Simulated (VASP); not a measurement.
# A VASP study of CdSe (Cadmoselite) (r2SCAN + rVV10): structure first, properties next, part 2 of 2

How well does r2SCAN + rVV10 reproduce what experiment finds for CdSe (Cadmoselite)? The cell is relaxed first, and properties follow on it. The start is a cell from a database of measured crystal structures.

VASP 6.6.1, plane waves and PAW; the level of theory is named at each step.

So far, gap on the k-mesh (eV): step 3 (full relaxation (r2SCAN + rVV10)) 1.07; step 4 (second relaxation) 1.07; step 7 (total and projected DOS (r2SCAN + rVV10)) 1.08; step 9 (independent-particle dielectric function (r2SCAN + rVV10)) 1.08. The relaxed cell has a = 4.316, c = 7.045 Å (conventional setting).

The database entry behind the starting cell differs from later determinations by our own check (inner coordinate of an old entry), so it need not match the best structure at ambient conditions.

## 10. Band structure (r2SCAN + rVV10 + SOC)

This step: r2SCAN with rVV10, spin-orbit coupling; plane waves and PAW (Cd, Se) (VASP 6.6.1).

The mesh alone shows little of the dispersion and can miss band extrema, so KPOINTS_OPT adds a path through the symmetry points after the self-consistent cycle. Spin-orbit coupling needs spinors and the noncollinear program, where each band holds one electron.

Input file INCAR:

```
SYSTEM = CdSe
PREC = Accurate
ENCUT = 400
EDIFF = 1E-06
NELM = 100
ISMEAR = 0
SIGMA = 0.05
LREAL = .FALSE.
ALGO = Normal
METAGGA = R2SCAN
LUSE_VDW = .TRUE.
IVDW_NL = 2
BPARAM = 11.95
CPARAM = 0.0093
LASPH = .TRUE.
LNONCOLLINEAR = .TRUE.
MAGMOM = 0 0 0 0 0 0 0 0 0 0 0 0
NBANDS = 48
GGA_COMPAT = .FALSE.
LSORBIT = .TRUE.
LORBIT = 11
LWAVE = .FALSE.
LCHARG = .FALSE.
KPAR = 4
```

Input file POSCAR:

```
CdSe
1.0
    4.3156289234      0.0000000000      0.0000000000
   -2.1578144617      3.7374442810      0.0000000000
    0.0000000000      0.0000000000      7.0446329691
Cd Se
2 2
Direct
    0.3333333333      0.6666666667      0.0046907969
    0.6666666667      0.3333333333      0.5046907969
    0.3333333333      0.6666666667      0.3803092031
    0.6666666667      0.3333333333      0.8803092031
```

Input file KPOINTS:

```
Automatic mesh
0
Gamma
5 5 3
0 0 0
```

Input file KPOINTS_OPT:

```
Line mode
16
Line-mode
Reciprocal
  0.00000000   0.00000000   0.00000000 GAMMA
  0.50000000   0.00000000   0.00000000 M

  0.50000000   0.00000000   0.00000000 M
  0.33333333   0.33333333   0.00000000 K

  0.33333333   0.33333333   0.00000000 K
  0.00000000   0.00000000   0.00000000 GAMMA

  0.00000000   0.00000000   0.00000000 GAMMA
  0.00000000   0.00000000   0.50000000 A

  0.00000000   0.00000000   0.50000000 A
  0.50000000   0.00000000   0.50000000 L

  0.50000000   0.00000000   0.50000000 L
  0.33333333   0.33333333   0.50000000 H

  0.33333333   0.33333333   0.50000000 H
  0.00000000   0.00000000   0.50000000 A

  0.50000000   0.00000000   0.50000000 L
  0.50000000   0.00000000   0.00000000 M

  0.33333333   0.33333333   0.00000000 K
  0.33333333   0.33333333   0.50000000 H
```

Potentials, in the order of the species: Cd and Se (PBE family, release 64).

On the command line:

```
> mpirun -np 4 vasp_ncl
```

It took 23 min on 4 MPI ranks of AMD EPYC 7R43, shared host; peak memory 2.5 GiB.

This step gave:

- SCF cycles: 16
- bands: 48
- irreducible k-points: 15
- free energy (TOTEN): -70.7172 eV
- Fermi energy: 0.9255 eV
- pressure: -3.50e-4 GPa
- least gap on mesh and path: 0.9566 eV
- least direct gap on mesh and path: 0.9566 eV

On-site spin-orbit energy by atom:

```tsv
atom	on-site spin-orbit energy (eV)
Cd1	-0.0553
Cd2	-0.0553
Se3	-0.0369
Se4	-0.0369
```

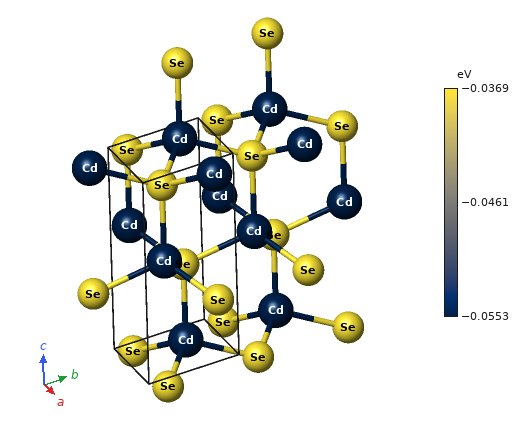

Atoms coloured by on-site spin-orbit energy. 1×2×1 cells are drawn. Some periodic images of atoms are drawn too.

Electronic bands along the path, in eV, zero at the valence-band top; v1 is the highest filled band, c1 the lowest empty one:

```tsv
point	v4	v3	v2	v1	c1	c2	c3	c4
Γ	-0.03	-0.03	0.00	0.00	0.96	0.96	2.50	2.50
M	-1.47	-1.47	-0.86	-0.86	3.48	3.48	3.56	3.56
K	-2.03	-2.00	-1.78	-1.78	4.30	4.30	4.95	5.13
Γ	-0.03	-0.03	0.00	0.00	0.96	0.96	2.50	2.50
A	-0.40	-0.40	-0.40	-0.40	2.66	2.66	2.66	2.66
L	-1.40	-1.40	-1.40	-1.40	3.16	3.16	3.16	3.16
H	-1.28	-1.28	-1.22	-1.22	4.03	4.03	4.09	4.09
A	-0.40	-0.40	-0.40	-0.40	2.66	2.66	2.66	2.66
jump to L	-1.40	-1.40	-1.40	-1.40	3.16	3.16	3.16	3.16
M	-1.47	-1.47	-0.86	-0.86	3.48	3.48	3.56	3.56
jump to K	-2.03	-2.00	-1.78	-1.78	4.30	4.30	4.95	5.13
H	-1.28	-1.28	-1.22	-1.22	4.03	4.03	4.09	4.09
```

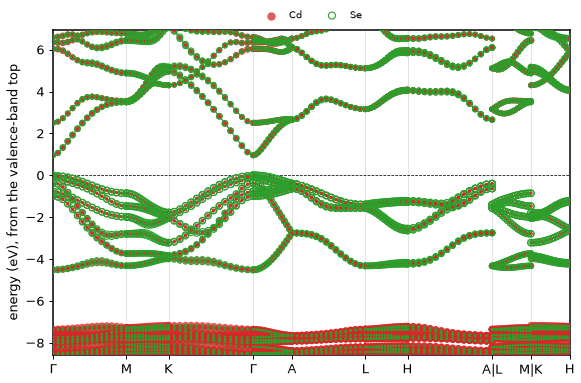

Electronic bands along the path; dots are coloured as in the legend, and their area grows with the weight.

The gap moves by -0.12 eV against r2SCAN with rVV10, which ran on another mesh.

## 11. Starting orbitals for the hybrid

This step: r2SCAN; plane waves and PAW (Cd, Se) (VASP 6.6.1).

A hybrid converges badly from random orbitals, so a cheap semilocal run writes a WAVECAR on the same mesh first.

Input file INCAR:

```
SYSTEM = CdSe
PREC = Accurate
ENCUT = 400
EDIFF = 1E-05
NELM = 100
ISMEAR = 0
SIGMA = 0.05
LREAL = .FALSE.
ALGO = Normal
METAGGA = R2SCAN
LASPH = .TRUE.
NBANDS = 24
LORBIT = 11
LWAVE = .TRUE.
LCHARG = .FALSE.
KPAR = 4
```

POSCAR is that of step 10.

Input file KPOINTS:

```
Automatic mesh
0
Gamma
4 4 2
0 0 0
```

On the command line:

```
> mpirun -np 4 vasp_std
```

The job ended after 43 s (4 MPI ranks; peak memory 0.64 GiB).

This step gave:

| Item | Value |
| --- | --- |
| SCF cycles | 13 |
| bands | 24 |
| irreducible k-points | 8 |
| free energy (TOTEN) | -71.7759 eV |
| Fermi energy | 0.8319 eV |
| pressure | 0.8191 GPa |
| gap on the k-mesh | 1.123 eV |
| least direct gap on the k-mesh | 1.123 eV |

The run ends at a pressure of 0.82 GPa, with forces up to 0.016 eV/Å.

## 12. Bands along the symmetry lines (HSE06)

This step: HSE06; plane waves and PAW (Cd, Se) (VASP 6.6.1).

HSE06 mixes in a quarter of exact exchange at short range, at far higher cost; in semiconductors this cures much of the gap error, while metals seldom gain.

Input file INCAR:

```
SYSTEM = CdSe
PREC = Accurate
ENCUT = 400
EDIFF = 1E-06
NELM = 100
ISMEAR = 0
SIGMA = 0.05
LREAL = .FALSE.
ALGO = Normal
LHFCALC = .TRUE.
AEXX = 0.25
GGA = PE
HFSCREEN = 0.2
LASPH = .TRUE.
NBANDS = 24
PRECFOCK = Fast
LORBIT = 11
LWAVE = .FALSE.
LCHARG = .FALSE.
KPAR = 4
```

POSCAR is that of step 11.

KPOINTS is that of step 11.

Changes to KPOINTS_OPT since step 10:

```diff
@@ -1,3 +1,3 @@
 Line mode
-16
+6
 Line-mode
```

The WAVECAR or CHGCAR of an earlier step is read.

On the command line:

```
> mpirun -np 4 vasp_std
```

Run time: 20 min. Hardware: 4 MPI ranks; peak memory 1.1 GiB; 79 min of CPU time.

The k-mesh is coarse for exact exchange; levels may shift by about 0.1 eV on a finer one.

This step gave:

```
SCF cycles                        : 8
free energy (TOTEN)               : -13.68 eV
Fermi energy                      : 0.5116 eV
least gap on mesh and path        : 1.617 eV
least direct gap on mesh and path : 1.617 eV
```

The electronic bands at the labelled points (eV, zero at the valence-band top; v1 is the highest filled band, c1 the lowest empty one):

```tsv
point	v4	v3	v2	v1	c1	c2	c3	c4
Γ	-0.81	-0.05	0.00	0.00	1.62	3.20	6.92	6.92
M	-2.79	-1.95	-1.39	-0.80	4.24	4.28	5.67	7.30
K	-3.21	-1.98	-1.98	-1.78	5.08	5.94	5.94	7.97
Γ	-0.81	-0.05	0.00	0.00	1.62	3.20	6.92	6.92
A	-0.42	-0.42	-0.42	-0.42	3.36	3.36	6.89	6.93
L	-1.42	-1.42	-1.42	-1.42	3.89	3.89	5.85	5.85
H	-2.57	-2.57	-1.18	-1.18	4.78	4.78	6.74	6.74
A	-0.42	-0.42	-0.42	-0.42	3.36	3.36	6.89	6.93
jump to L	-1.42	-1.42	-1.42	-1.42	3.89	3.89	5.85	5.85
M	-2.79	-1.95	-1.39	-0.80	4.24	4.28	5.67	7.30
jump to K	-3.21	-1.98	-1.98	-1.78	5.08	5.94	5.94	7.97
H	-2.57	-2.57	-1.18	-1.18	4.78	4.78	6.74	6.74
```

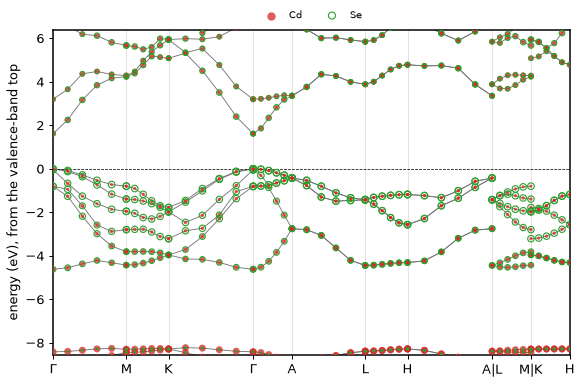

Electronic bands along the path; dots are coloured as in the legend, and their area grows with the weight.

The gap moves by +0.54 eV against r2SCAN with rVV10, which ran on another mesh.

## 13. Band structure (TB-mBJ)

This step: TB-mBJ; plane waves and PAW (Cd, Se) (VASP 6.6.1).

Levels along the symmetry lines show where the bands peak and cross; KPOINTS_OPT computes them in the converged potential. TB-mBJ is a local potential fitted to gaps: it costs far less than a hybrid but gives no energy.

Input file INCAR:

```
SYSTEM = CdSe
PREC = Accurate
ENCUT = 400
EDIFF = 1E-06
NELM = 150
ISMEAR = 0
SIGMA = 0.05
LREAL = .FALSE.
ALGO = Normal
METAGGA = MBJ
LASPH = .TRUE.
NBANDS = 32
LORBIT = 11
LWAVE = .FALSE.
LCHARG = .FALSE.
KPAR = 4
```

POSCAR is that of step 12.

Input file KPOINTS:

```
Automatic mesh
0
Gamma
6 6 3
0 0 0
```

Changes to KPOINTS_OPT since step 12:

```diff
@@ -1,3 +1,3 @@
 Line mode
-6
+16
 Line-mode
```

On the command line:

```
> mpirun -np 4 vasp_std
```

The job ended after 4.2 min (4 MPI ranks; peak memory 0.78 GiB; 17 min of CPU time).

This functional is a potential without an energy, so its energies, forces and stress mean nothing and are not read.

Numbers from this step:

* SCF cycles: 70
* bands: 32
* irreducible k-points: 14
* Fermi energy: 1.384 eV
* least gap on mesh and path: 1.996 eV
* least direct gap on mesh and path: 1.996 eV

Electronic bands along the path, in eV, zero at the valence-band top; v1 is the highest filled band, c1 the lowest empty one:

```tsv
point	v4	v3	v2	v1	c1	c2	c3	c4
Γ	-0.67	-0.04	0.00	0.00	2.00	3.32	6.72	6.72
M	-2.32	-1.63	-1.13	-0.66	4.19	4.29	5.60	7.04
K	-2.66	-1.63	-1.63	-1.46	5.17	5.55	5.55	7.82
Γ	-0.67	-0.04	0.00	0.00	2.00	3.32	6.72	6.72
A	-0.34	-0.34	-0.34	-0.34	3.45	3.45	6.74	6.74
L	-1.19	-1.19	-1.18	-1.18	3.98	3.98	5.67	5.67
H	-2.11	-2.11	-0.99	-0.99	4.70	4.70	6.69	6.69
A	-0.34	-0.34	-0.34	-0.34	3.45	3.45	6.74	6.74
jump to L	-1.19	-1.19	-1.18	-1.18	3.98	3.98	5.67	5.67
M	-2.32	-1.63	-1.13	-0.66	4.19	4.29	5.60	7.04
jump to K	-2.66	-1.63	-1.63	-1.46	5.17	5.55	5.55	7.82
H	-2.11	-2.11	-0.99	-0.99	4.70	4.70	6.69	6.69
```

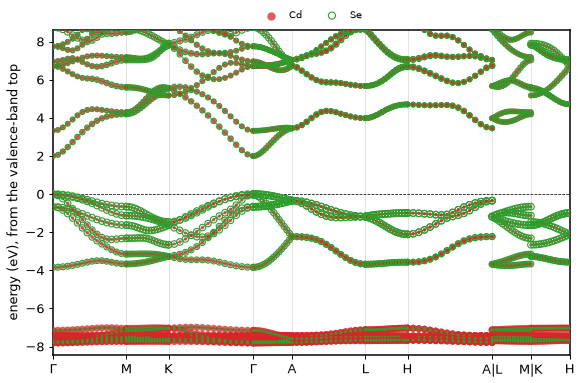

Electronic bands along the path; dots are coloured as in the legend, and their area grows with the weight.

The gap moves by +0.92 eV against r2SCAN with rVV10.

## 14. What came out

```json
{"relaxed volume": "28.41 Å³/atom", "relaxed conventional cell a, b, c": "4.316, 4.316, 7.045 Å; angles 90.0, 90.0, 120.0°", "space group after relaxing, within 0.02 Å": "P6_3mc (No. 186)", "band gap": "1.07 eV, direct", "gap among the points of the DOS mesh alone, an upper bound": "1.08 eV", "highest zone-centre mode": "190 cm⁻¹", "strongest peak of ε2, mean over directions": "5.00 eV", "ε1 at zero frequency, no local fields, mean": "6.75", "band gap (r2SCAN + rVV10 + SOC)": "0.957 eV, direct", "band gap (HSE06)": "1.62 eV, direct", "band gap (TB-mBJ)": "2.00 eV, direct"}
```

**Reading.** With r2SCAN + rVV10, CdSe (Cadmoselite) relaxes to 28.41 Å³/atom in space group P6_3mc (held by the symmetry of the run) and has a direct gap of 1.07 eV (1.62 eV with HSE06). Against the listed cell the volume lies +1.1 % (a +0.4 %, c +0.4 %). Vibrations at Γ (r2SCAN + rVV10): The highest mode in this list at Γ, 190.4 cm⁻¹, is mostly motion of Se (85 % of the kinetic energy). Band structure (r2SCAN + rVV10 + SOC): On this path the gap is direct, 0.96 eV, with the valence top at Γ and the conduction bottom at Γ. Bands along the symmetry lines (HSE06): The path shows a direct gap of 1.62 eV (valence top at Γ, conduction bottom at Γ). Band structure (TB-mBJ): The path shows a direct gap of 2.00 eV (valence top at Γ, conduction bottom at Γ). The other levels ran on the cell relaxed with r2SCAN + rVV10, and without spin-orbit coupling unless named. Semilocal functionals usually underestimate gaps. Modes at Γ alone can't show that the crystal is stable at other wave vectors, and the LO-TO splitting is not included. No search among competing phases was made, and a listed structure need not be the one stable at ambient conditions. All values are for a static lattice at zero temperature.

Computed beside measured:

| quantity | measured | r2SCAN with rVV10 |
| --- | --- | --- |
| lattice constant a (Å) | 4.2996 | 4.316 (+0.4 %) |
| lattice constant c (Å) | 7.0113 | 7.045 (+0.5 %) |

Measured values from arxiv:1211.7126 (2012).

Verdict: The lattice constant a is off by +0.4 %: good agreement. The lattice constant c is off by +0.5 %: good agreement. The grades are ours: good and fair within 0.7 and 1.5 % for the lattice constant a and 0.8 and 2 % for the lattice constant c. For lattice constants the calculation has a static lattice, without zero-point motion or thermal expansion. As a rule both would widen the computed cell, so the excess over experiment is if anything larger than shown.

[Lines on the potential files, build, host, timing and source positions are cut from VASP's logs without a mark.]

[Logs are printed without paths, hosts, clocks, repeated set-up lines and the standing remarks that a program may print on its own settings, such as how far it seeks lower states.]

[Hosts, paths, dates, database ids (printed as entryN), source tags and the programs' standing remarks are cut or masked in the printed files.]

[A measured line is paired with the nearest computed mode of its activity, which favours agreement.]

[In band tables of VASP the shares of atoms and orbitals are scaled to a sum of 1 inside the atoms' spheres.]
